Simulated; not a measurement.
Single-point calculation of TiGa$_{26}$As$_{27}$ (part 1 of 2)

System: TiGa$_{26}$As$_{27}$ (defect cell, 54 atoms in the cell).
Method: DFT, LDA, plane waves, PAW, spin-polarised.

The structure derives from a Materials Project entry.

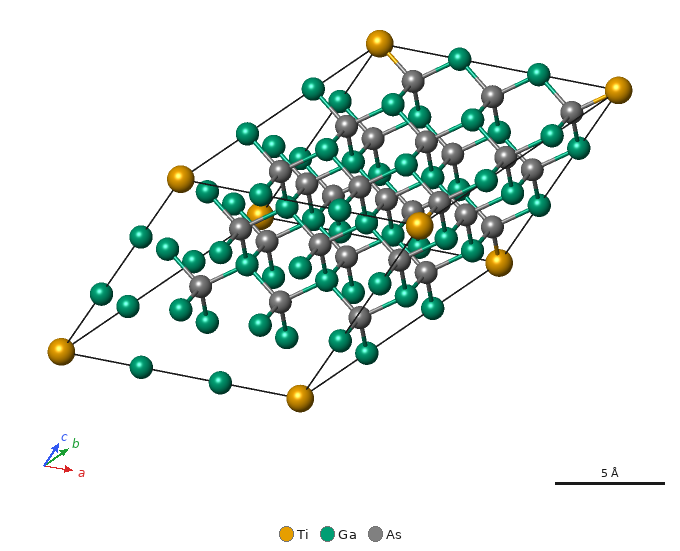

*The input geometry (ball-and-stick view of the cell of the calculation, seen at an oblique angle).*

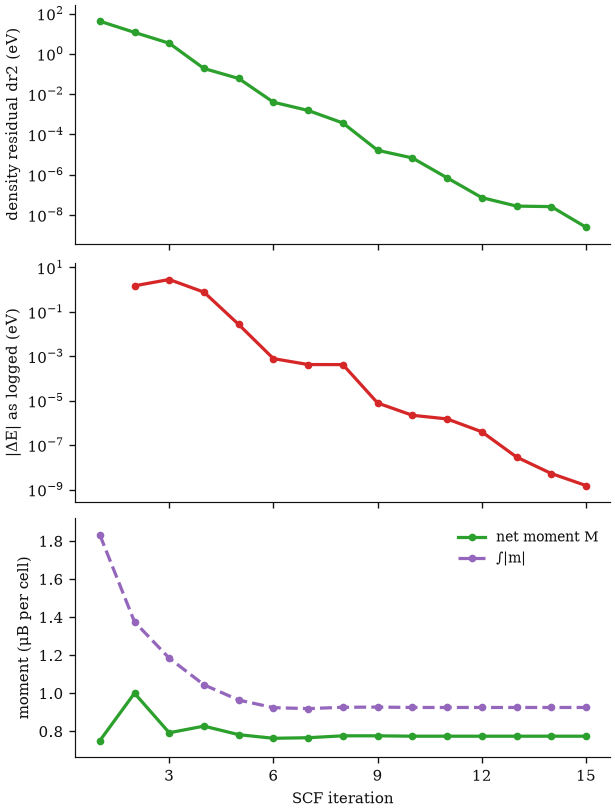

*Convergence of the self-consistent field: density residual dr2, size of the energy change and magnetic moment against the SCF iteration.*

The residual falls at every step. The net moment starts and ends at 0.8 μB per cell.

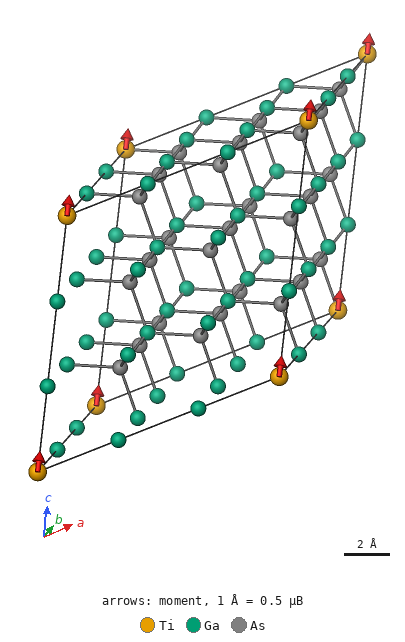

*Magnetic moments of the sites as red arrows (ball-and-stick view of the cell of the calculation, seen slightly off an axis); small moments hardly show. The run is collinear, so the axis drawn is arbitrary.*

Site moments: Ti1 (0.50 μB). They are counted near the atoms and needn't add up to the moment of the cell. Atoms are counted from 1 in the order of the input.

The input and output of the run follow.

## Input file
```yaml
crystal:
  lattice:
    - [8.4050723565, 0.0, 8.4050723565]
    - [8.4050723565, 8.4050723565, 0.0]
    - [0.0, 8.4050723565, 8.4050723565]
  atoms:
    - { symbol: Ti, position: [0.0002006392, 0.0001067864, -0.0001913326], spin: 2.0 }
    - { symbol: Ga, position: [0.0006801218, 0.3342995097, 2.56319e-05] }
    - { symbol: Ga, position: [0.000713412, 0.6651894425, 4.49422e-05] }
    - { symbol: Ga, position: [0.3344311171, 0.0004681221, 4.40584e-05] }
    - { symbol: Ga, position: [0.3335859023, 0.3333461606, -0.0001630358] }
    - { symbol: Ga, position: [0.3344735556, 0.6651487551, 4.6102e-05] }
    - { symbol: Ga, position: [0.665391147, 0.0004537336, 4.7069e-05] }
    - { symbol: Ga, position: [0.6653718991, 0.3342198217, 5.39969e-05] }
    - { symbol: Ga, position: [0.6667422136, 0.6665193925, 0.0003551178] }
    - { symbol: Ga, position: [0.0006625686, 0.0004597113, 0.3338524732] }
    - { symbol: Ga, position: [0.000495886, 0.3333557035, 0.3328978057] }
    - { symbol: Ga, position: [0.0006716872, 0.6650947843, 0.3338982754] }
    - { symbol: Ga, position: [0.3335699319, 0.0002686923, 0.3329054865] }
    - { symbol: Ga, position: [0.3335822001, 0.3333375302, 0.3329213686] }
    - { symbol: Ga, position: [0.3337049717, 0.6666632381, 0.3330652616] }
    - { symbol: Ga, position: [0.6652764474, 0.0004309279, 0.3339419822] }
    - { symbol: Ga, position: [0.6668855831, 0.3334775247, 0.3330752745] }
    - { symbol: Ga, position: [0.6668945599, 0.6666717393, 0.3330779665] }
    - { symbol: Ga, position: [0.0006683102, 0.000466772, 0.6647090147] }
    - { symbol: Ga, position: [0.0006665909, 0.3342406632, 0.6647171126] }
    - { symbol: Ga, position: [0.0009629412, 0.666527851, 0.6661200915] }
    - { symbol: Ga, position: [0.3343721744, 0.000460029, 0.6647791144] }
    - { symbol: Ga, position: [0.3336924168, 0.3334798343, 0.6662545637] }
    - { symbol: Ga, position: [0.3337164215, 0.6666650904, 0.6662396779] }
    - { symbol: Ga, position: [0.6667032211, 0.0007383539, 0.6661397782] }
    - { symbol: Ga, position: [0.6668923347, 0.3334825057, 0.6662418836] }
    - { symbol: Ga, position: [0.6667131415, 0.6665090328, 0.6661606745] }
    - { symbol: As, position: [0.2503054172, 0.2500773306, 0.2496473551] }
    - { symbol: As, position: [0.2504687077, 0.583245244, 0.2498501135] }
    - { symbol: As, position: [0.2504577305, 0.9165380194, 0.2498459252] }
    - { symbol: As, position: [0.583477108, 0.2502294807, 0.249859892] }
    - { symbol: As, position: [0.5835427834, 0.5833170663, 0.2499456934] }
    - { symbol: As, position: [0.5834675642, 0.9165385816, 0.2498522386] }
    - { symbol: As, position: [0.9167605471, 0.2502610294, 0.2498284274] }
    - { symbol: As, position: [0.9167671403, 0.5832575867, 0.2498481434] }
    - { symbol: As, position: [0.916200597, 0.9160079062, 0.2518445867] }
    - { symbol: As, position: [0.2504592065, 0.2502577178, 0.5828333032] }
    - { symbol: As, position: [0.2505580694, 0.5833196633, 0.5829035452] }
    - { symbol: As, position: [0.2504619721, 0.9165368788, 0.582818695] }
    - { symbol: As, position: [0.5835303261, 0.2503337826, 0.5829137416] }
    - { symbol: As, position: [0.5835517844, 0.5833189749, 0.5829128422] }
    - { symbol: As, position: [0.5837838707, 0.9164836314, 0.5833427724] }
    - { symbol: As, position: [0.916761951, 0.2502628746, 0.582807953] }
    - { symbol: As, position: [0.9166925902, 0.5836459489, 0.5833001536] }
    - { symbol: As, position: [0.9166790202, 0.9165008602, 0.583260083] }
    - { symbol: As, position: [0.2504714351, 0.2502672991, 0.916122649] }
    - { symbol: As, position: [0.2505064798, 0.5832550873, 0.9161099916] }
    - { symbol: As, position: [0.252233969, 0.9160760082, 0.9156995588] }
    - { symbol: As, position: [0.5834840613, 0.2502523134, 0.9161146311] }
    - { symbol: As, position: [0.5838846287, 0.5836306254, 0.9161340964] }
    - { symbol: As, position: [0.5838584386, 0.9164973263, 0.9161191067] }
    - { symbol: As, position: [0.9162987766, 0.2521406015, 0.9156331968] }
    - { symbol: As, position: [0.9167181087, 0.5837148711, 0.916095841] }
    - { symbol: As, position: [0.9163234502, 0.916120853, 0.9156374162] }
  host:
    lattice:
      - [0.0, 2.8016907855, 2.8016907855]
      - [2.8016907855, 0.0, 2.8016907855]
      - [2.8016907855, 2.8016907855, 0.0]
    atoms:
      - { symbol: Ga, position: [0.0, 0.0, 0.0] }
      - { symbol: As, position: [0.75, 0.75, 0.75] }
basis:
  ecutwfc: 420
  xc_grid: 2
kpoints:
  mp_grid: { grid: [2, 2, 2], shift: [0.0, 0.0, 0.0] }
hamiltonian:
  xc: lda
scf:
  occupations: { method: gaussian, width: 0.02 }
  n_extra_bands: 2
output:
  forces: true
  eigenvalues: true
magnetization:
  spin_polarized: true
```

Run as:
```bash
dft run input.yaml --threads 8 --pin off --max-ram 20480MiB --backend cpu --events-out ev --progress --plain --runs-dir out
```

## What the program printed
```
Warning: the band count 380 (scf.n_extra_bands) hosts the net moment |M| = 2.0000 μB (N_el = 755) but caps the reachable moment at 2·n_bands − N_el = 5.0000 μB, below the 455 bands that the automatic rule leaves for it — a moment growing past the seed, or the majority channel's smearing tail, pins there with fewer empty majority states than that count leaves; raise or omit scf.n_extra_bands unless the cap is intended
scf.n_extra_bands = 2 over 378 filled bands (N_el = 755.0): the run solves 380 bands
Engine: dft, x86_64-unknown-linux-gnu
Pseudopotentials: kind: paw
Pseudopotential: Ti, paw, valence charge 12, recommended cutoff 420 eV (normal), Ti.paw
Pseudopotential: Ga, paw, valence charge 13, recommended cutoff 420 eV (normal), Ga.paw
Pseudopotential: As, paw, valence charge 15, recommended cutoff 420 eV (normal), As.paw
Functional definition: SPW92
  exchange = slater_x
  correlation = pw_c
Crystal: 54 atoms, lattice volume = 1187.557 Å³
Basis set: ecut = 420 eV, 23289 PW (Γ), exchange–correlation on 160×160×160 points (8 copies of the dense FFT grid, shifted against one another)
Bands: 380, of which v1, the nominal top of the filled ones, is band 378 counted from 1 (377 counted from 0)
Symmetry: 1 space group operations
Space group: P1 (ITA 1), of the structure as read, at distance tolerance 1.1e-4 Å
Magnetic group: BNS 1.1 (UNI 1), of the structure as read, at distance tolerance 1.1e-4 Å
k-points: 8
Non-local potential: Ti, projectors of the file, l = 0: 3, l = 1: 2, l = 2: 3, l = 3: 1
Non-local potential: Ga, projectors of the file, l = 0: 2, l = 1: 2, l = 2: 3, l = 3: 1
Non-local potential: As, projectors of the file, l = 0: 2, l = 1: 2, l = 2: 3, l = 3: 1
PAW form: soft (Blöchl's): semilocal exchange-correlation on the pseudo side does not see the compensation charge
PAW frozen core: Ti, regenerated for the run's functional, and the local potential with it (the file was generated under x = pbe(κ = 0.804, μ = 0.2195149727645171), c = pbe(β = 0.06672455060314922))
PAW frozen core: Ga, regenerated for the run's functional, and the local potential with it (the file was generated under x = pbe(κ = 0.804, μ = 0.2195149727645171), c = pbe(β = 0.06672455060314922))
PAW frozen core: As, regenerated for the run's functional, and the local potential with it (the file was generated under x = pbe(κ = 0.804, μ = 0.2195149727645171), c = pbe(β = 0.06672455060314922))
PAW one-centre angular grid: Ti, 590 points (default); XC on 64 Gauss nodes
PAW one-centre angular grid: Ga, 590 points (default); XC on 64 Gauss nodes
PAW one-centre angular grid: As, 590 points (default); XC on 64 Gauss nodes
Initial density: superposition of atomic densities (chi_scale 0.1, normalization cell, long waves kept (reshape's long-wave potential 0.12 eV rms))
Starting moments: Σ|m| = 2 μB on 1 of 54 sites
Initial wavefunctions: pseudopotential atomic-orbital guess
Functional: x = slater, c = lda
SCF iter   1: F=—  HF=-227739.050283 eV  |F-HF|=—  |Δ(HF+E_count)|=         —  Δρ=2.43e-2 (↑1.95e-2 ↓2.43e-2)  dr2=4.18e1  dr2_m=2.11e-1  M=0.750 μB ∫|m|=1.833 μB  β_m=0.30  ethr=3.10e-3  ⟨swp⟩=6.0  Hψ=26544  notcnv=0
Mixer restart at iter 1: flushing history
preconditioner: auto → Resta (q_TF=auto, 2.530 Å⁻¹)  ε∞=5.1  [insulator: Δε(μ)=0.101 eV  Ē_g=11.683 eV  σ=0.020 eV  W_gap=0.68  n_scr=330 (ndim 8)  ℏωp=23.5 eV  f_vac=0.000  D(μ)=22.28/eV (n_scr^D=136)  ε∞_Penn≈5.1]
spin=Collinear: Resta preconditioning applied to the charge; magnetization (m = ρ↑ − ρ↓) channel mixes plain (no charge-response kernel on spin).
SCF iter   2: F=—  HF=-227740.528470 eV  |F-HF|=—  |Δ(HF+E_count)|=    1.48e0  Δρ=1.57e-2 (↑1.57e-2 ↓1.49e-2)  dr2=1.16e1  dr2_m=3.32e-1  M=1.000 μB ∫|m|=1.375 μB  β_m=0.41  ethr=3.10e-3  ⟨swp⟩=2.9  Hψ=14204  notcnv=0
SCF iter   3: F=—  HF=-227737.679796 eV  |F-HF|=—  |Δ(HF+E_count)|=    2.85e0  Δρ=8.82e-3 (↑7.65e-3 ↓8.82e-3)  dr2=3.36e0  dr2_m=1.10e-1  M=0.792 μB ∫|m|=1.184 μB  β_m=0.51  ethr=1.53e-3  ⟨swp⟩=3.1  Hψ=12826  notcnv=0
SCF iter   4: F=—  HF=-227736.911187 eV  |F-HF|=—  |Δ(HF+E_count)|=   7.69e-1  Δρ=1.93e-3 (↑1.79e-3 ↓1.93e-3)  dr2=1.87e-1  dr2_m=4.68e-3  M=0.827 μB ∫|m|=1.044 μB  β_m=0.58  ethr=4.44e-4  ⟨swp⟩=3.4  Hψ=7892  notcnv=0
SCF iter   5: F=—  HF=-227736.884241 eV  |F-HF|=—  |Δ(HF+E_count)|=   2.69e-2  Δρ=1.03e-3 (↑1.03e-3 ↓8.38e-4)  dr2=5.96e-2  dr2_m=1.87e-3  M=0.782 μB ∫|m|=0.964 μB  β_m=0.65  ethr=2.48e-5  ⟨swp⟩=2.0  Hψ=12319  notcnv=0
SCF iter   6: F=—  HF=-227736.883460 eV  |F-HF|=—  |Δ(HF+E_count)|=   7.81e-4  Δρ=3.35e-4 (↑3.35e-4 ↓2.64e-4)  dr2=3.96e-3  dr2_m=1.72e-4  M=0.763 μB ∫|m|=0.924 μB  β_m=0.75  ethr=7.89e-6  ⟨swp⟩=2.8  Hψ=9957  notcnv=0
SCF iter   7: F=—  HF=-227736.883883 eV  |F-HF|=—  |Δ(HF+E_count)|=   4.24e-4  Δρ=1.65e-4 (↑1.65e-4 ↓1.11e-4)  dr2=1.54e-3  dr2_m=1.87e-5  M=0.766 μB ∫|m|=0.919 μB  β_m=0.75  ethr=5.25e-7  ⟨swp⟩=2.5  Hψ=12169  notcnv=0
SCF iter   8: F=—  HF=-227736.884304 eV  |F-HF|=—  |Δ(HF+E_count)|=   4.20e-4  Δρ=1.06e-4 (↑1.06e-4 ↓3.90e-5)  dr2=3.68e-4  dr2_m=2.72e-5  M=0.776 μB ∫|m|=0.926 μB  β_m=0.79  ethr=2.04e-7  ⟨swp⟩=2.2  Hψ=10293  notcnv=0
SCF iter   9: F=—  HF=-227736.884311 eV  |F-HF|=—  |Δ(HF+E_count)|=   7.85e-6  Δρ=2.31e-5 (↑2.31e-5 ↓2.09e-5)  dr2=1.62e-5  dr2_m=2.19e-6  M=0.776 μB ∫|m|=0.927 μB  β_m=0.78  ethr=4.87e-8  ⟨swp⟩=2.2  Hψ=10273  notcnv=0
SCF iter  10: F=—  HF=-227736.884314 eV  |F-HF|=—  |Δ(HF+E_count)|=   2.20e-6  Δρ=1.19e-5 (↑1.19e-5 ↓6.36e-6)  dr2=6.76e-6  dr2_m=2.05e-7  M=0.774 μB ∫|m|=0.925 μB  β_m=0.77  ethr=2.14e-9  ⟨swp⟩=2.0  Hψ=12127  notcnv=0
SCF iter  11: F=—  HF=-227736.884315 eV  |F-HF|=—  |Δ(HF+E_count)|=   1.51e-6  Δρ=4.65e-6 (↑4.65e-6 ↓3.31e-6)  dr2=6.96e-7  dr2_m=3.26e-8  M=0.774 μB ∫|m|=0.925 μB  β_m=0.64  ethr=8.95e-10  ⟨swp⟩=2.2  Hψ=10868  notcnv=0
SCF iter  12: F=—  HF=-227736.884315 eV  |F-HF|=—  |Δ(HF+E_count)|=   3.97e-7  Δρ=1.32e-6 (↑1.32e-6 ↓1.17e-6)  dr2=7.25e-8  dr2_m=2.07e-9  M=0.774 μB ∫|m|=0.925 μB  β_m=0.74  ethr=9.22e-11  ⟨swp⟩=2.0  Hψ=11631  notcnv=0
SCF iter  13: F=—  HF=-227736.884315 eV  |F-HF|=—  |Δ(HF+E_count)|=   2.90e-8  Δρ=7.86e-7 (↑7.86e-7 ↓5.07e-7)  dr2=2.75e-8  dr2_m=1.35e-9  M=0.774 μB ∫|m|=0.925 μB  β_m=0.85  ethr=9.60e-12  ⟨swp⟩=2.0  Hψ=19117  notcnv=0
SCF iter  14: F=—  HF=-227736.884315 eV  |F-HF|=—  |Δ(HF+E_count)|=   5.27e-9  Δρ=7.53e-7 (↑7.53e-7 ↓2.10e-7)  dr2=2.59e-8  dr2_m=1.16e-9  M=0.774 μB ∫|m|=0.925 μB  β_m=0.82  ethr=3.65e-12  ⟨swp⟩=3.0  Hψ=16418  notcnv=0
SCF iter  15: F=-227736.884315 eV  HF=-227736.884315 eV  |F-HF|=2.24e-9  |Δ(HF+E_count)|=   1.51e-9  Δρ=2.50e-7 (↑2.50e-7 ↓7.64e-8)  dr2=2.45e-9  dr2_m=1.47e-10  M=0.774 μB ∫|m|=0.925 μB  ethr=3.44e-12  ⟨swp⟩=3.0  Hψ=15975  notcnv=0
SCF 1 converged in 15 iterations: F = -227736.884315 eV  dr2 = 2.45e-9
  greatest PAW one-centre occupation: 0.999 electrons in one spin orbital (limit 2), on the As atom at site 50 (counted from 0), in its partial waves of l = 2
SCF converged after 15 iterations
Magnetization: 0.7736 μB (377.8868 up, 377.1132 down)
Absolute magnetization: 0.9156 μB (∫|ρ↑−ρ↓|, with the PAW one-centre terms)
Spin contamination: 0.0188 ħ² per cell (⟨S²⟩ above its minimum at these occupations)
Per-site moments (μB) at R_I (Å): [(0.4980773995445055, 1.0090038330249171), (0.0032700984649948264, 0.998546325736968), (0.0032734615805754866, 0.9985622855009918), (0.003287872099360007, 0.9985940921484406), (-0.00026923904979949726, 1.0001042598903276), (0.003277642019133646, 0.9985292860472017), (0.0032871022327992483, 0.9985529477153704), (0.0032695275158456357, 0.9985291223894165), (0.0004522625621579076, 0.999224239041344), (0.0032518469913678442, 0.9985169462325483), (-0.0002695129503245867, 1.0001008203809298), (0.0032412586153236582, 0.998494437130431), (-0.00026936581504053136, 1.000097244851335), (-0.00026957312250727153, 1.000106682181274), (8.286942665303446e-5, 1.0002142685444368), (0.003252915424288297, 0.9984887574166487), (8.280926523658969e-5, 1.000216827345996), (8.293169245201627e-5, 1.0002024568428338), (0.003265063003325447, 0.998503487401928), (0.003246562566912422, 0.9985090977644239), (0.00044829692367070464, 0.9992424718294411), (0.003262399805489884, 0.9985342258734361), (8.296127419258385e-5, 1.0002145877336799), (8.30649069130434e-5, 1.0002043554757407), (0.00045038447666852715, 0.9992436761211676), (8.298984676521341e-5, 1.0002087753573963), (0.0004485327845284025, 0.9992589785164935), (-0.0001723595738427136, 1.000097244851335), (0.0007816217126166192, 1.0000688765402894), (0.0007880896971548482, 1.0000609342186182), (0.0007817219918220642, 1.0000763441036258), (-8.208686114789861e-5, 0.999224239041344), (0.0007866145743216721, 1.0000457171141333), (0.0007820482236621853, 1.0000854450827965), (0.0007828173830226834, 1.0000485526525946), (-0.007820302733932697, 1.0045415304245338), (0.0007833876742397592, 1.0000502842919259), (-8.231055795621818e-5, 0.9992424718294411), (0.0007878584937954458, 1.0000530593655803), (-8.219309584163162e-5, 0.9992436761211676), (-8.227473065978505e-5, 0.9992589785164935), (-0.0009222027698793158, 0.9984887574166487), (0.0007818389917651108, 1.000045543588905), (-0.0009190404204231137, 0.998494437130431), (-0.0009221239283381947, 0.998503487401928), (0.0007919604870033083, 1.0000457961322815), (0.0007932294285730187, 1.000050853830567), (-0.00781953843562461, 1.0045685520771337), (0.0007934628578253669, 1.0000585864048186), (-0.0009247313434493184, 0.9985291223894165), (-0.0009283903633545779, 0.9985529477153704), (-0.00782092372919353, 1.0045521165174751), (-0.0009260809100944354, 0.998546325736968), (-0.007821250914635371, 1.0045978821908785)]
Free energy (F): -227736.884315 eV
Harris-Foulkes:  -227736.884315 eV  (|F-HF|=2.24e-9)
Internal energy: -227736.880557 eV  (E = F + TS)
E sigma→0 (E₀):  -227736.882436 eV
Entropy (-TS):   -0.003758 eV (-0.070 meV/atom)
Fermi energy:    8.846437 eV
--- Per-component energies (eV) ---
  E_band       = -8623.500085
  E_kinetic    = 6126.454092
  E_local      = -104049.529718  (includes V_loc(G=0)·N_el)
  E_nonlocal   = -6854.984550
  E_hartree    = 52390.694208
  E_xc         = -4033.498808
  E_vxc        = -3814.718692  (∫ρ·V_xc dr)
  E_paw        = -98086.027035  (= ΣΔE_a)
  E_vpaw       = -4812.103458  (= ΣTr[D̂ρ^β])
  E_aug_tail   = -0.002673  (compensation charges beyond the density's cutoff)
  E_ewald      = -73331.283712
  E_core_change = 101.297639  (= ΣΔE_core)
  E_smearing   = -0.003758  (= −TS)
  E_closure    = -0.000000  (closes the sum)
  Σ components = -227736.884315   (vs F -227736.884315, Δ=0.00e0)
```

Cost: the run behind this (54 atoms in its input) needed 1.8 min of wall time on 8 threads of Intel Xeon 6975P-C (Granite Rapids), with a peak memory of 18 GiB. The machine was shared, so the time is rough. The program was a development build.
